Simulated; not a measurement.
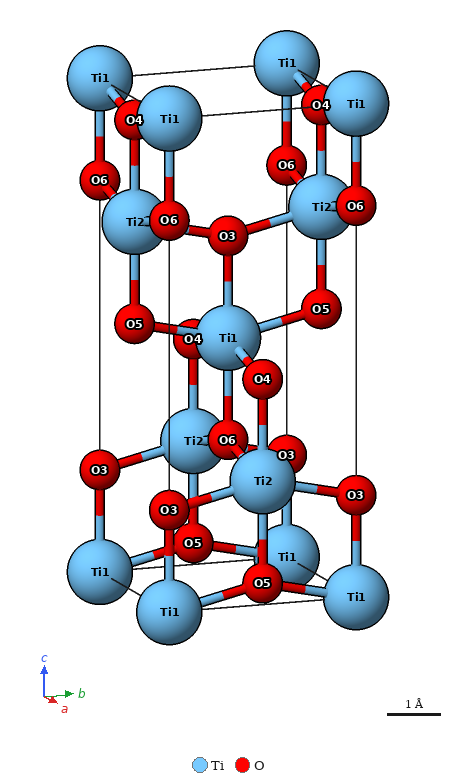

**Figure 1.** The structure (ball-and-stick view of the cell 2 times as large as that of the calculation, set on its symmetry axes, seen slightly off an axis; atoms are numbered from 1 in the order of the input). An atom can appear more than once, as a periodic image.

**Phonon calculation of TiO$_{2}$ (part 1 of 2)**

TiO$_{2}$ (6 atoms in the cell), computed with DFT, r2SCAN, all-electron LAPW, scalar-relativistic; harmonic phonons by finite displacements, no spin polarisation.

The structure derives from an entry of the Crystallography Open Database. It belongs to a series of runs on one base structure; here: volume scaled by 1.020. Figures and captions count atoms from 1; the log counts them from 0 in places.

### The input
```yaml
crystal:
  lattice:
    - [-1.90147027143, 1.90147027143, 4.82349095721]
    - [1.90147027143, -1.90147027143, 4.82349095721]
    - [1.90147027143, 1.90147027143, -4.82349095721]
  atoms:
    - { symbol: Ti, position: [0.0, 0.0, 0.0] }
    - { symbol: Ti, position: [0.75, 0.25, 0.5] }
    - { symbol: O, position: [0.20649443274, 0.20649443274, 0.0] }
    - { symbol: O, position: [0.95649443274, 0.45649443274, 0.5] }
    - { symbol: O, position: [0.54350556726, 0.04350556726, 0.5] }
    - { symbol: O, position: [0.79350556726, 0.79350556726, 0.0] }
kpoints:
  mp_grid: { grid: [6, 6, 6] }
scf:
  occupations: { method: fixed }
hamiltonian:
  xc: r2scan
  pseudopotentials: { kind: all_electron, lapw: { basis_error: 0.001 } }
phonons:
  supercell: [1, 1, 1]
```

Launch command:
```bash
dft run input.yaml --threads 2 --pin off --max-ram 6144MiB --backend cpu --events-out ev --progress --plain --runs-dir out
```

### What the program printed
```
LAPW: plane waves up to 10.672 Å⁻¹, error target 1.0e-3 eV per atom; small_component_spin mean_spin; O in spheres of 0.881 Å, 8 of its electrons in bands, Dirac shells []; Ti in spheres of 1.008 Å, 20 of its electrons in bands, Dirac shells [] (how accurate: hamiltonian.pseudopotentials.lapw.basis_error, Limitations)
Engine: dft, aarch64-unknown-linux-gnu
Pseudopotentials: kind: all_electron
Pseudopotential: Ti, LAPW, valence charge 20, lapw/all_electron/scalar/gaussian/Ti, Koelling and Harmon's equation, gaussian nucleus
Pseudopotential: O, LAPW, valence charge 8, lapw/all_electron/scalar/gaussian/O, Koelling and Harmon's equation, gaussian nucleus
Functional definition: r2SCAN
  parameter k0 = 0.174
  parameter k1 = 0.065
  parameter a1 = 4.9479
  exchange = r2scan_x(k0 = k0, k1 = k1, a1 = a1)
  correlation = r2scan_c
davidson cushion auto → on  (no smearing: the cushion is to keep the highest requested band from converging to the state above it; pin scf.eigensolver.cushion to override)
Crystal: 6 atoms, lattice volume = 69.759 Å³
Basis set: ecut = 433.921014453979 eV, 1453 PW (Γ), FFT grids on a1+a3, a2+a3, a3, exchange–correlation at level 3
Bands: 44, of which v1, the nominal top of the filled ones, is band 36 counted from 1 (35 counted from 0)
Symmetry: 16 space group operations
k-points: 30 of 216
Non-local potential: Ti, projectors of the file, none
Non-local potential: O, projectors of the file, none
Initial density: superposition of atomic densities (chi_scale 0.1, normalization cell, long waves kept (reshape's long-wave potential 0.00 eV rms))
Initial wavefunctions: plane waves of lowest kinetic energy (no species holds an atomic orbital)
Functional: x = r2scan, c = r2scan; τ floored in thin density (d = 2e-4 eV/Å³)
iter 1 solved again at ethr=3.13e-2 eV; its pass at ethr=1.00e-1 eV (dr2=2.26e1 eV) is discarded
SCF iter   1: F=—  HF=-54695.032355 eV  |F-HF|=—  |Δ(HF+E_count)|=         —  Δρ=1.72e-1  dr2=2.26e1  dr2_τ=1.28e1  ethr=3.13e-2  ⟨swp⟩=2.0  Hψ=8536  notcnv=0
preconditioner: auto → Resta (q_TF=auto, 2.743 Å⁻¹)  ε∞=3.0  [insulator: Δε(μ)=7.045 eV  Ē_g=20.806 eV  n_scr=32 (ndim 8)  ℏωp=29.5 eV  f_vac=0.047  ε∞_Penn≈3.0]
SCF iter   2: F=—  HF=-54687.036365 eV  |F-HF|=—  |Δ(HF+E_count)|=    8.00e0  Δρ=7.89e-2  dr2=5.03e0  dr2_τ=1.88e1  ethr=3.13e-2  ⟨swp⟩=3.0  Hψ=4207  notcnv=0
SCF iter   3: F=—  HF=-54685.310875 eV  |F-HF|=—  |Δ(HF+E_count)|=    1.73e0  Δρ=5.16e-2  dr2=2.13e0  dr2_τ=9.18e-2  ethr=6.99e-3  ⟨swp⟩=3.0  Hψ=4486  notcnv=0
iter 4 solved again at ethr=2.77e-4 eV; its pass at ethr=2.96e-3 eV (dr2=1.99e-1 eV) is discarded
SCF iter   4: F=—  HF=-54685.127812 eV  |F-HF|=—  |Δ(HF+E_count)|=         —  Δρ=1.43e-2  dr2=2.00e-1  dr2_τ=7.67e-1  ethr=2.77e-4  ⟨swp⟩=2.0  Hψ=7067  notcnv=0
the basis was enlarged: its passes take 1.6 MiB over the memory plan, 2 of 2 planned eigensolver slots
SCF iter   5: F=—  HF=-54685.162941 eV  |F-HF|=—  |Δ(HF+E_count)|=   3.51e-2  Δρ=1.81e-2  dr2=2.97e-1  dr2_τ=4.52e-1  ethr=2.77e-4  ⟨swp⟩=2.0  Hψ=4290  notcnv=0
SCF iter   6: F=—  HF=-54685.061895 eV  |F-HF|=—  |Δ(HF+E_count)|=   1.01e-1  Δρ=7.06e-3  dr2=4.62e-2  dr2_τ=5.87e-2  ethr=2.77e-4  ⟨swp⟩=2.8  Hψ=3994  notcnv=0
SCF iter   7: F=—  HF=-54685.045701 eV  |F-HF|=—  |Δ(HF+E_count)|=   1.62e-2  Δρ=1.90e-3  dr2=3.46e-3  dr2_τ=2.19e-3  ethr=6.41e-5  ⟨swp⟩=2.6  Hψ=4330  notcnv=0
SCF iter   8: F=—  HF=-54685.044548 eV  |F-HF|=—  |Δ(HF+E_count)|=   1.15e-3  Δρ=1.61e-4  dr2=2.64e-5  dr2_τ=1.76e-5  ethr=4.80e-6  ⟨swp⟩=3.0  Hψ=4414  notcnv=0
SCF iter   9: F=—  HF=-54685.044482 eV  |F-HF|=—  |Δ(HF+E_count)|=   6.58e-5  Δρ=1.92e-5  dr2=3.75e-7  dr2_τ=1.44e-7  ethr=3.67e-8  ⟨swp⟩=3.0  Hψ=4517  notcnv=0
SCF iter  10: F=—  HF=-54685.044482 eV  |F-HF|=—  |Δ(HF+E_count)|=   2.17e-8  Δρ=3.33e-6  dr2=9.37e-9  dr2_τ=1.43e-8  ethr=5.21e-10  ⟨swp⟩=3.0  Hψ=4421  notcnv=0
SCF iter  11: F=-54685.044482 eV  HF=-54685.044482 eV  |F-HF|=3.64e-11  |Δ(HF+E_count)|=   2.17e-9  Δρ=5.20e-7  dr2=2.07e-10  dr2_τ=4.71e-10  ethr=1.78e-11 (applied; sched 1.30e-11)  ⟨swp⟩=3.0  Hψ=4427  notcnv=0
SCF 1 converged in 11 iterations: F = -54685.044482 eV  dr2 = 2.07e-10
Initial density: handed on by an earlier stage of this run
Initial wavefunctions: those handed on with the density
iter 1 solved again at ethr=2.37e-12 eV; its pass at ethr=1.00e-1 eV (dr2=1.70e-9 eV) is discarded
SCF iter   1: F=—  HF=-54685.044539 eV  |F-HF|=—  |Δ(HF+E_count)|=         —  Δρ=2.06e-6  dr2=1.75e-9  dr2_τ=1.68e-9  ethr=1.63e-11 (applied; sched 2.37e-12)  ⟨swp⟩=3.7  Hψ=6902  notcnv=0
preconditioner: auto → Resta (q_TF=auto, 2.743 Å⁻¹)  ε∞=6.5  [insulator: Δε(μ)=2.551 eV  Ē_g=10.736 eV  n_scr=32 (ndim 8)  ℏωp=25.1 eV  f_vac=0.180  ε∞_Penn≈6.5]
SCF iter   2: F=—  HF=-54685.044482 eV  |F-HF|=—  |Δ(HF+E_count)|=   5.74e-5  Δρ=1.70e-6  dr2=1.95e-9  dr2_τ=2.48e-9  ethr=2.07e-11 (applied; sched 2.37e-12)  ⟨swp⟩=3.0  Hψ=5250  notcnv=0
iter 3 solved again at ethr=1.00e-12 eV; its pass at ethr=2.37e-12 eV (dr2=1.54e-10 eV) is discarded
SCF iter   3: F=-54685.044482 eV  HF=-54685.044482 eV  |F-HF|=2.00e-9  |Δ(HF+E_count)|=  1.46e-10  Δρ=6.54e-7  dr2=1.54e-10  dr2_τ=6.81e-11  ethr=1.15e-11 (applied; sched 1.00e-12)  ⟨swp⟩=2.0  Hψ=7200  notcnv=0
SCF 2 converged in 3 iterations: F = -54685.044482 eV  dr2 = 1.54e-10
Symmetry: 2 space group operations
k-points: 68 of 216 (time reversal used)
Initial wavefunctions: plane waves of lowest kinetic energy (no species holds an atomic orbital; no wavefunctions were taken with the density)
iter 1 solved again at ethr=2.82e-7 eV; its pass at ethr=1.00e-1 eV (dr2=2.03e-4 eV) is discarded
SCF iter   1: F=—  HF=-54685.044197 eV  |F-HF|=—  |Δ(HF+E_count)|=         —  Δρ=5.69e-4  dr2=1.79e-4  dr2_τ=2.26e-5  ethr=2.82e-7  ⟨swp⟩=5.1  Hψ=24260  notcnv=0
preconditioner: auto → Resta (q_TF=auto, 2.743 Å⁻¹)  ε∞=6.5  [insulator: Δε(μ)=2.550 eV  Ē_g=10.736 eV  n_scr=32 (ndim 8)  ℏωp=25.1 eV  f_vac=0.180  ε∞_Penn≈6.5]
SCF iter   2: F=—  HF=-54685.044175 eV  |F-HF|=—  |Δ(HF+E_count)|=   2.20e-5  Δρ=3.16e-4  dr2=6.28e-5  dr2_τ=2.94e-6  ethr=2.49e-7  ⟨swp⟩=2.0  Hψ=9725  notcnv=0
SCF iter   3: F=—  HF=-54685.044121 eV  |F-HF|=—  |Δ(HF+E_count)|=   5.42e-5  Δρ=1.45e-4  dr2=1.49e-5  dr2_τ=1.35e-5  ethr=8.72e-8  ⟨swp⟩=3.0  Hψ=10083  notcnv=0
iter 4 solved again at ethr=1.84e-9 eV; its pass at ethr=2.07e-8 eV (dr2=1.32e-6 eV) is discarded
SCF iter   4: F=—  HF=-54685.044117 eV  |F-HF|=—  |Δ(HF+E_count)|=   3.84e-6  Δρ=4.16e-5  dr2=1.31e-6  dr2_τ=2.46e-7  ethr=1.84e-9  ⟨swp⟩=2.0  Hψ=16347  notcnv=0
SCF iter   5: F=—  HF=-54685.044119 eV  |F-HF|=—  |Δ(HF+E_count)|=   1.17e-6  Δρ=2.25e-5  dr2=4.16e-7  dr2_τ=6.31e-7  ethr=1.82e-9  ⟨swp⟩=3.0  Hψ=10690  notcnv=0
SCF iter   6: F=—  HF=-54685.044118 eV  |F-HF|=—  |Δ(HF+E_count)|=   1.31e-7  Δρ=8.40e-6  dr2=4.97e-8  dr2_τ=3.50e-8  ethr=5.77e-10  ⟨swp⟩=3.0  Hψ=10067  notcnv=0
SCF iter   7: F=—  HF=-54685.044118 eV  |F-HF|=—  |Δ(HF+E_count)|=   1.31e-8  Δρ=3.74e-6  dr2=9.52e-9  dr2_τ=7.96e-10  ethr=6.90e-11  ⟨swp⟩=2.0  Hψ=9724  notcnv=0
SCF iter   8: F=—  HF=-54685.044118 eV  |F-HF|=—  |Δ(HF+E_count)|=   7.89e-9  Δρ=1.60e-6  dr2=2.43e-9  dr2_τ=2.13e-9  ethr=1.80e-11 (applied; sched 1.32e-11)  ⟨swp⟩=3.0  Hψ=10184  notcnv=0
SCF iter   9: F=-54685.044118 eV  HF=-54685.044118 eV  |F-HF|=1.60e-10  |Δ(HF+E_count)|=  3.20e-10  Δρ=5.32e-7  dr2=2.19e-10  dr2_τ=7.82e-11  ethr=1.69e-11 (applied; sched 3.37e-12)  ⟨swp⟩=2.0  Hψ=9724  notcnv=0
SCF 3 converged in 9 iterations: F = -54685.044118 eV  dr2 = 2.19e-10
iter 1 solved again at ethr=2.85e-7 eV; its pass at ethr=1.00e-1 eV (dr2=2.05e-4 eV) is discarded
SCF iter   1: F=—  HF=-54685.044196 eV  |F-HF|=—  |Δ(HF+E_count)|=         —  Δρ=5.72e-4  dr2=1.82e-4  dr2_τ=2.35e-5  ethr=2.85e-7  ⟨swp⟩=5.1  Hψ=24253  notcnv=0
SCF iter   2: F=—  HF=-54685.044173 eV  |F-HF|=—  |Δ(HF+E_count)|=   2.33e-5  Δρ=3.18e-4  dr2=6.41e-5  dr2_τ=2.98e-6  ethr=2.53e-7  ⟨swp⟩=2.0  Hψ=9725  notcnv=0
SCF iter   3: F=—  HF=-54685.044118 eV  |F-HF|=—  |Δ(HF+E_count)|=   5.53e-5  Δρ=1.46e-4  dr2=1.51e-5  dr2_τ=1.37e-5  ethr=8.90e-8  ⟨swp⟩=3.0  Hψ=10094  notcnv=0
iter 4 solved again at ethr=1.87e-9 eV; its pass at ethr=2.10e-8 eV (dr2=1.35e-6 eV) is discarded
SCF iter   4: F=—  HF=-54685.044114 eV  |F-HF|=—  |Δ(HF+E_count)|=   3.92e-6  Δρ=4.19e-5  dr2=1.33e-6  dr2_τ=2.48e-7  ethr=1.87e-9  ⟨swp⟩=2.0  Hψ=16340  notcnv=0
SCF iter   5: F=—  HF=-54685.044115 eV  |F-HF|=—  |Δ(HF+E_count)|=   1.19e-6  Δρ=2.24e-5  dr2=4.11e-7  dr2_τ=6.20e-7  ethr=1.85e-9  ⟨swp⟩=3.0  Hψ=10613  notcnv=0
SCF iter   6: F=—  HF=-54685.044115 eV  |F-HF|=—  |Δ(HF+E_count)|=   1.28e-7  Δρ=8.46e-6  dr2=5.02e-8  dr2_τ=3.70e-8  ethr=5.71e-10  ⟨swp⟩=3.0  Hψ=10079  notcnv=0
SCF iter   7: F=—  HF=-54685.044115 eV  |F-HF|=—  |Δ(HF+E_count)|=   1.25e-8  Δρ=3.76e-6  dr2=9.49e-9  dr2_τ=8.43e-10  ethr=6.97e-11  ⟨swp⟩=2.0  Hψ=9724  notcnv=0
SCF iter   8: F=—  HF=-54685.044115 eV  |F-HF|=—  |Δ(HF+E_count)|=   7.97e-9  Δρ=1.56e-6  dr2=2.37e-9  dr2_τ=2.15e-9  ethr=1.80e-11 (applied; sched 1.32e-11)  ⟨swp⟩=3.0  Hψ=10159  notcnv=0
SCF iter   9: F=-54685.044115 eV  HF=-54685.044115 eV  |F-HF|=2.55e-10  |Δ(HF+E_count)|=  3.49e-10  Δρ=5.22e-7  dr2=2.12e-10  dr2_τ=6.55e-11  ethr=1.69e-11 (applied; sched 3.29e-12)  ⟨swp⟩=2.0  Hψ=9724  notcnv=0
SCF 4 converged in 9 iterations: F = -54685.044115 eV  dr2 = 2.12e-10
Symmetry: 1 space group operations
k-points: 112 of 216 (time reversal used)
iter 1 solved again at ethr=5.97e-7 eV; its pass at ethr=1.00e-1 eV (dr2=4.30e-4 eV) is discarded
```

Cost: the r2SCAN phonon run behind this took 19 min (wall time) on 2 threads of Arm Neoverse N1, with a peak memory of 1.2 GiB. The host was shared with other jobs. The program was a development build.
